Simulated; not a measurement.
# BP (F-43m): Li_i (void), q = 0, part 2 of 2

One charge state (0) of a interstitial in BP (F-43m), run in a cell of 54 host atoms with 1 Li put in.

Plane-wave PAW DFT, r2SCAN; relaxation and single points of a defect supercell.

So far: Set-up; Relaxing the atoms, r2SCAN.

### 2. Relaxing the atoms, r2SCAN (continued)

Level of this step: plane-wave PAW DFT, r2SCAN; relaxation of all atoms of a defect supercell; PAW set soft_1.

Step by step:

```tsv
step	energy less that of the first step (eV)	largest force component (eV/Å)
1	0.0000	2.7243
2	-1.3555	1.3355
3	-1.7589	0.0642
4	-1.7598	0.0153
5	-1.7599	0.0130
6	-1.7599	0.0185
```

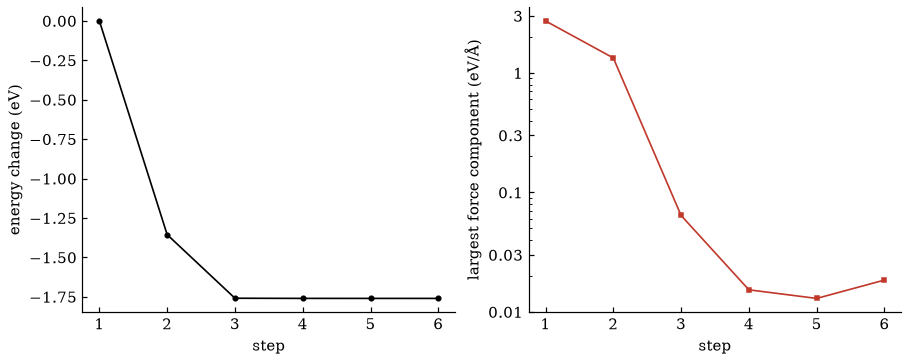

Energy and largest force along the relaxation.

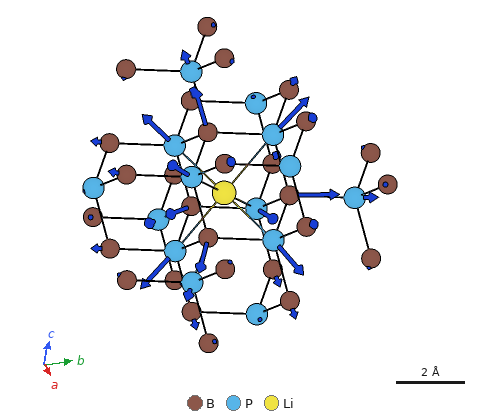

Displacements in the relaxation from the typed sites near the centre, exaggerated, the mean shift taken out; the longest in the cell stands for 0.05 Å.

The atoms that moved most (Å, from the sites as typed, ahead of the random displacement, the mean shift of all atoms taken out):

```tsv
atom	dx	dy	dz	length
P24	0.050	-0.004	0.001	0.051
P40	-0.004	0.001	0.050	0.050
P52	-0.050	0.000	-0.003	0.050
P36	0.000	-0.003	-0.050	0.050
P22	-0.002	-0.050	0.000	0.050
P54	0.001	0.050	-0.004	0.050
B5	-0.028	0.027	0.031	0.050
B47	0.031	-0.027	0.028	0.050
```

The largest force component ends at 0.0185 eV/Å, within the tolerance of 0.02 eV/Å. The energy fell by 1.76 eV, counted from the randomly displaced start.

Neighbours of Li55 at the end:

```tsv
atom	distance (Å)
B41	2.013
B47	2.013
B37	2.013
B5	2.014
P24	2.318
P54	2.318
P40	2.318
P22	2.319
P36	2.319
P52	2.319
```

### 3. Levels and charges at this geometry

This run also reports how far each state near the gap is spread, and the spin density at the nuclei.

q0_M1.point/input.yaml reads:

```yaml
crystal:
  checkpoint: "../q0_M1.relax.run"
  host: checkpoint
basis:
  ecutwfc: 500
  xc_grid: 2
hamiltonian:
  xc: r2scan
  pseudopotentials: { kind: paw, paw: { folder: soft_1 } }
kpoints:
  mp_grid: { grid: [2, 2, 2], shift: [0.5, 0.5, 0.5] }
magnetization:
  spin_polarized: true
  initial_magnetization: 1
  spin_locking: { lock_magnetization: hard }
scf:
  occupations: { method: fixed }
  max_iter: 100
output:
  forces: true
  eigenvalues: true
  charged_corrections:
    epsilon: 9.31
    static_epsilon: 9.42
    defect_position: [0.75, 0.083333, 0.75]
  eigenstates: { localisation: true }
  populations: true
  efg: {}
  band_densities: [{ bands: [v1, v1] }, { bands: [c1, c1] }]
  write_density: true
  write_potential: true
  volumetric_format: npy
checkpoint:
  read: "../q0_M1.relax.run"
  write: "../q0_M1.point.run"
  compress: false
  write_wavefunctions: false
  write_every: 100000
```

Command:

```console
> dft run input.yaml --threads 4 --pin off --max-ram 7536MiB --backend cpu --events-out ev --progress --plain --runs-dir out
```

Numbers of over 12 decimals in the logs are rounded to 6 here.

What it wrote:

```text
[...]
crystal.checkpoint: the structure is that of <dir>, a `relax` run, at its step 6: its result, under r2scan at a charge of 0 e; 55 atoms read, 0 with a starting moment; crystal.structure_sha256 for this input is
[...]
Crystal: 55 atoms, lattice volume = 630.129 Å³
Basis set: ecut = 500 eV, 16049 PW (Γ), exchange–correlation on 144×144×144 points (8 copies of the dense FFT grid, shifted against one another)
Bands: 165, of which v1, the nominal top of the filled ones, is band 110 counted from 1 (109 counted from 0)
Symmetry: 1 space group operations
[...]
k-points: 4 of 8 (time reversal used)
[...]
Stability of the state it starts from, as read at its close in the collinear treatment: not read, because the mixer in use, unlike msr1, does not test its closes by its own steps (another_mixer); its run was given moments
Starting moments: Σ|m| = 1 μB on 55 of 55 sites; this step starts from the density that it was given
[...]
SCF iter   1: F=—  HF=-24953.715641 eV  |F-HF|=—  |Δ(HF+E_count)|=         —  Δρ=3.86e-7 (↑3.86e-7 ↓3.74e-7)  dr2=3.73e-9  dr2_τ=1.32e-11  dr2_m=1.61e-11  M=1.000 μB ∫|m|=1.012 μB  β_m=1.20  ethr=5.41e-12  ⟨swp⟩=3.1  Hψ=3091  notcnv=0
[...]
SCF iter   2: F=-24953.715641 eV  HF=-24953.715641 eV  |F-HF|=3.53e-10  |Δ(HF+E_count)|=  4.47e-10  Δρ=2.91e-7 (↑2.91e-7 ↓2.90e-7)  dr2=2.17e-9  dr2_τ=7.69e-12  dr2_m=3.44e-12  M=1.000 μB ∫|m|=1.012 μB  ethr=1.70e-12  ⟨swp⟩=7.4  Hψ=5364  notcnv=0
SCF 1 converged in 2 iterations: F = -24953.715641 eV  dr2 = 2.17e-9
[...]
this state was not tested for a lower state beside it, because the mixer in use, unlike msr1, does not test its closes by its own steps (another_mixer; see scf.mixing.algorithm and scf.lower_state_search)
SCF converged after 2 iterations
Magnetization: 1.0000 μB (110.0000 up, 109.0000 down)
Absolute magnetization: 1.0135 μB (∫|ρ↑−ρ↓|, with the PAW one-centre terms)
[...]
Per-site moments (μB) at R_I (Å): [(0.00548535, 0.805723), (0.00447933, 0.807200), (0.00657552, 0.804710), [... 52 left out ...]
Free energy (F): -24953.715641 eV
[...]
Internal energy: -24953.715641 eV  (E = F + TS)
E sigma→0 (E₀):  -24953.715641 eV
Fermi energy:    11.020210 (↑ 11.021837, ↓ 9.064485) eV
[...]
--- Forces (eV/Å), atoms counted from 1 ---
  atom   1  B      0.00395463     0.00174566    -0.00309428
  atom   2  P     -0.01027464     0.00082241     0.00946472
  [... 2 atoms left out ...]
  atom   5  B      0.00881337     0.01269954    -0.01353867
  [... 18 atoms left out ...]
  atom  24  P     -0.00016720     0.01813669    -0.01296906
  [... 11 atoms left out ...]
  atom  36  P     -0.00602952     0.01145629    -0.00258183
  atom  37  B      0.01387442    -0.01030714    -0.00374157
  [... 2 atoms left out ...]
  atom  40  P      0.01266333    -0.01341828     0.00336868
  atom  41  B      0.00661293    -0.01524818     0.00508157
  [... 5 atoms left out ...]
  atom  47  B     -0.01045202    -0.00609448     0.00751812
  [... 4 atoms left out ...]
  atom  52  P     -0.00170746    -0.00379264     0.00808813
  [... 1 atom left out ...]
  atom  54  P     -0.01848054     0.00398141     0.01629912
  atom  55  Li    -0.00284779     0.00349948     0.00281847
  max |Σ_I F_I| component: 1.78e-3 eV/Å
--- PAW observables at the nuclei: V_zz in 10²¹ V/m², potentials from the cell's mean, atoms counted from 1 ---
  [... 8 lines on atoms farther from the defect left out ...]
  atom   5  B  V_zz =    -0.467806   η = 0.1427   by run symmetry: allowed
            electrostatic potential = -325.623850 V   contact ρ = 485.173802 e/Å³   contact ρ_s (e/Å³): all electrons +0.143646, valence +0.134205
  [... 36 lines on atoms farther from the defect left out ...]
  atom  24  P  V_zz =    -1.711997   η = 0.9800   by run symmetry: allowed
[...]
atom  36  P  V_zz =    -1.890216   η = 0.9895   by run symmetry: allowed
[...]
atom  37  B  V_zz =    -0.467047   η = 0.1514   by run symmetry: allowed
[...]
atom  40  P  V_zz =    -1.707140   η = 0.9790   by run symmetry: allowed
[...]
atom  41  B  V_zz =    -0.408550   η = 0.0169   by run symmetry: allowed
[...]
atom  47  B  V_zz =    -0.468071   η = 0.1509   by run symmetry: allowed
[...]
atom  52  P  V_zz =    -1.888263   η = 0.9883   by run symmetry: allowed
[...]
atom  54  P  V_zz =    -1.708669   η = 0.9837   by run symmetry: allowed
[...]
atom  55  Li V_zz =    +0.006302   η = 0.0365   by run symmetry: allowed
[...]
--- Band table (eV; the first three rows and the last of 8) ---
[...]
[... further k-points left out ...]
--- Löwdin populations: 55 sites ---
  site symbol       q [e]    m [muB]
     0      B      3.6434     0.0160
     1      P      4.2957     0.0138
  [... 2 atoms left out ...]
     4      B      3.6993     0.0210
  [... 18 atoms left out ...]
    23      P      4.3459     0.0182
  [... 11 atoms left out ...]
    35      P      4.3461     0.0173
    36      B      3.6994     0.0210
  [... 2 atoms left out ...]
    39      P      4.3461     0.0182
    40      B      3.6982     0.0180
  [... 5 atoms left out ...]
    46      B      3.6996     0.0211
  [... 4 atoms left out ...]
    51      P      4.3459     0.0173
  [... 1 atom left out ...]
    53      P      4.3463     0.0182
    54     Li      2.2195     0.0010
  spilling = 0.008950 (of n_electrons = 219.000000)
--- Band densities, each state counted as filled ---
  window                                       electrons  max residual (eV)  cut levels
  bands: [v1, v1]                    1.000000 + 1.000000             1.0e-5           0
  bands: [c1, c1]                    1.000000 + 1.000000             1.9e-4           0
```

Elapsed: 63 s, on 4 threads of Arm Neoverse V1, shared host; peak memory 3 GiB.

States next to the filling edge at the first k-point, on the run's own zero (eigenstates.tsv). The participation number counts the atoms that a state is spread over, of 55; bands count from 0.

```tsv
spin	band	energy (eV)	occupation	participation	largest share on	share
down	103	7.770	1.00	46.7	P30	0.03
down	104	8.105	1.00	53.9	B33	0.02
down	105	8.105	1.00	53.9	B33	0.02
down	106	8.306	1.00	53.6	B33	0.02
down	107	9.064	1.00	53.6	B15	0.02
down	108	9.065	1.00	53.6	B27	0.02
down	109	11.090	0.00	53.8	P24	0.02
down	110	11.100	0.00	53.9	P24	0.02
down	111	11.149	0.00	53.9	P22	0.03
down	112	11.435	0.00	49.1	P24	0.03
down	113	11.442	0.00	49.9	B17	0.03
up	104	8.091	1.00	53.9	B33	0.02
up	105	8.092	1.00	53.9	B33	0.02
up	106	8.281	1.00	53.5	B33	0.02
up	107	9.050	1.00	53.6	B15	0.02
up	108	9.051	1.00	53.6	B27	0.02
up	109	11.022	1.00	53.7	P24	0.03
up	110	11.055	0.00	53.8	P24	0.02
up	111	11.103	0.00	53.8	P22	0.03
up	112	11.369	0.00	48.7	P54	0.03
up	113	11.396	0.00	49.6	B17	0.03
up	114	11.444	0.00	49.3	P42	0.03
```

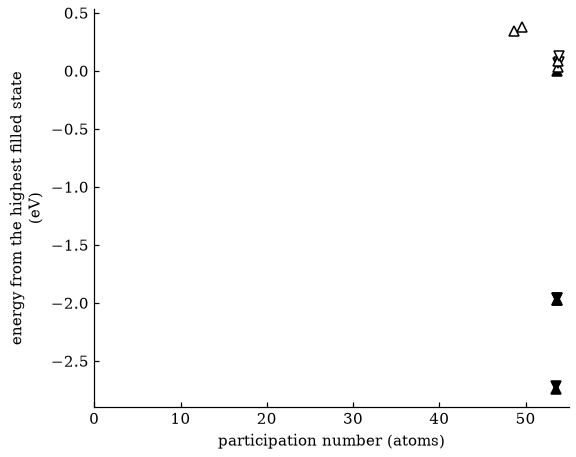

States next to the filling edge at the first k-point: energy against spread. Filled marks are occupied, open marks empty; triangles up and down are the spins.

Valence electrons by atom (Löwdin), nearest atoms first, with the excess over far atoms of the same element, which can also hold differences between inequivalent host sites (the log counts sites from 0):

```tsv
atom	distance from the centre (Å)	electrons	excess
Li55	0.00	2.220	-
B5	2.01	3.699	0.056
B37	2.01	3.699	0.056
B47	2.01	3.700	0.056
B41	2.01	3.698	0.055
P54	2.32	4.346	0.054
P40	2.32	4.346	0.053
P24	2.32	4.346	0.053
```

The atoms' spheres hold 0.28 of the 1 μB, none over 0.01 μB.

Isotropic hyperfine couplings from the contact spin densities (Fermi contact term with core polarisation, no dipolar part), the largest:

```tsv
atom	isotope	distance from the centre (Å)	contact spin density (e/Å³)	A (MHz)
P50	31P	5.07	0.200	53.6
P4	31P	5.07	0.199	53.4
P30	31P	5.07	0.199	53.3
P22	31P	2.32	0.139	37.2
P2	31P	5.07	0.135	36.2
P52	31P	2.32	0.135	36.2
P36	31P	2.32	0.135	36.2
P44	31P	5.07	0.132	35.4
P12	31P	5.07	0.131	35.2
P54	31P	2.32	0.130	35.0
```

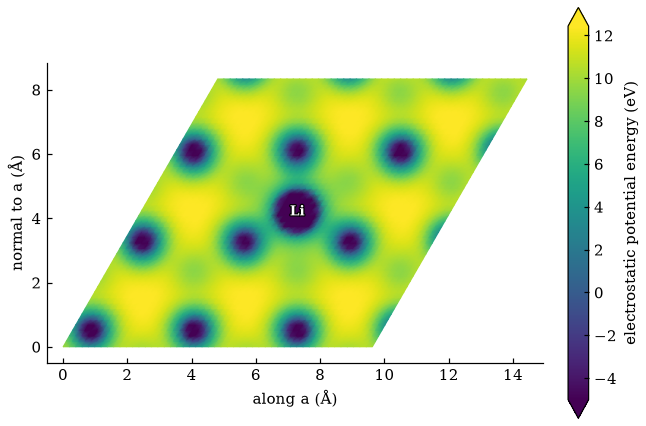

Electrostatic potential energy in the ac plane at fractional y = 0.083, through the centre, with atoms of Li within 0.45 Å of it. With pseudopotentials it is smooth inside the atoms' cores, unlike the true potential.

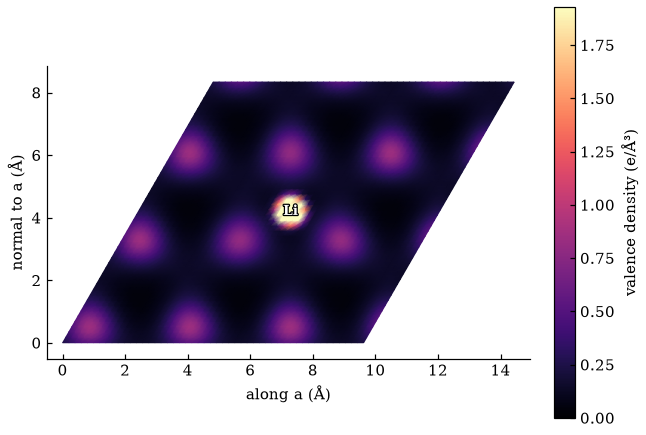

Valence density in the ac plane at fractional y = 0.083, through the centre, with atoms of Li within 0.45 Å of it. It is the smooth field of the valence electrons, not physical close to the nuclei.

From the caveats of place-levels on the r2SCAN run of this state at a 2×2×2 shifted mesh, each cut to its opening words:

- charge 0 (1 μB): flagged: stability check not made

### 4. Outcome

```
charge                                                                 : 0
total moment                                                           : 1.00 μB, locked in the input
energy gained in the first finished relaxation of this state as set up : 1.76 eV, from the start as set up
largest displacement from the places given at the start                : 0.05 Å
neighbours of Li55                                                     : B 2.01, B 2.01, B 2.01, B 2.01, P 2.32, P 2.32, P 2.32, P 2.32, P 2.32, P 2.32 Å
states at the filling edge                                             : highest filled above lowest empty
```

In words: At charge 0 the cell relaxes by 1.76 eV from its start (a figure that depends in part on that start) in its first finished relaxation; after the last one (r2SCAN) atoms stand up to 0.05 Å from the places given at the start. place-levels (r2SCAN) holds charge 0 at 1 μB, and puts (+1/0) at 1.42 eV above the valence top, with a gap of 1.41 eV. The energy fell by 1.760 eV from the randomly displaced start; against the sites as typed, P24 ends farthest off, by 0.05 Å, once the mean shift is taken out. Under r2SCAN at a 2×2×2 shifted mesh, the highest filled level lies above the lowest empty one, over k-points or spin channels, which fixed occupations don't describe. Under r2SCAN the spin or a carrier reads as spread out; as far as it is, those hyperfine couplings shrink as the cell grows and aren't those of a centre alone. Limits: r2SCAN makes the gap too small and tends to spread out bound carriers.

[Logs are printed without paths, hosts, clocks, repeated set-up lines and the standing remarks that a program may print on its own settings, such as how far it seeks lower states.]

[Hosts, paths, dates, database ids (printed as entryN), source tags and the programs' standing remarks are cut or masked in the printed files.]

[A defect's name tells the site on which it was built; relaxed atoms can leave that site.]

[For some hosts the program warned that the k-mesh of the response run may be too coarse for force constants and the static dielectric constant; such warnings are not shown here.]
